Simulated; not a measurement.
# Heat capacity of MoP from its phonons

MoP in the hexagonal space group P6̄m2, with a = 3.206 Å and c = 3.174 Å. The phonons behind the curve were computed with PBEsol by density-functional perturbation theory on 3 × 3 × 4 wavevectors (a plane-wave cutoff of 420 eV and 15 × 15 × 12 k-points), at the computed lattice constants.

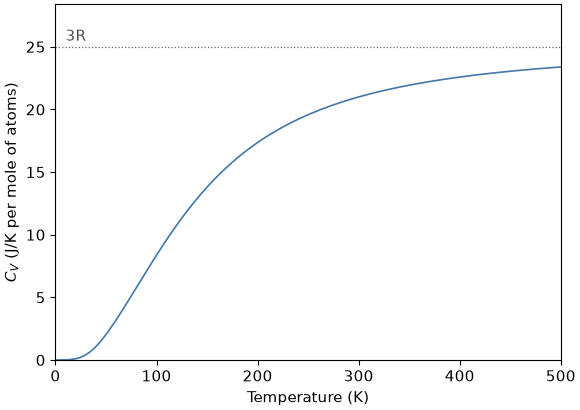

At 300 K the heat capacity is 21.0 J/K per mole of atoms, 84 % of the classical 3R = 24.9. Half of 3R is reached at 136 K and 90 % at 388 K. The highest phonon frequency is 450 cm⁻¹, which corresponds to 648 K: far below that temperature the stiffest modes are hardly excited. All of this is harmonic, at constant volume.

Run time: 2.8 min on 4 threads of Intel Xeon Platinum 8488C (Sapphire Rapids), shared host (DFPT phonons, PBEsol, MoP, 2 atoms, k-mesh 15×15×12, cutoff 420 eV, q-mesh 3×3×4).
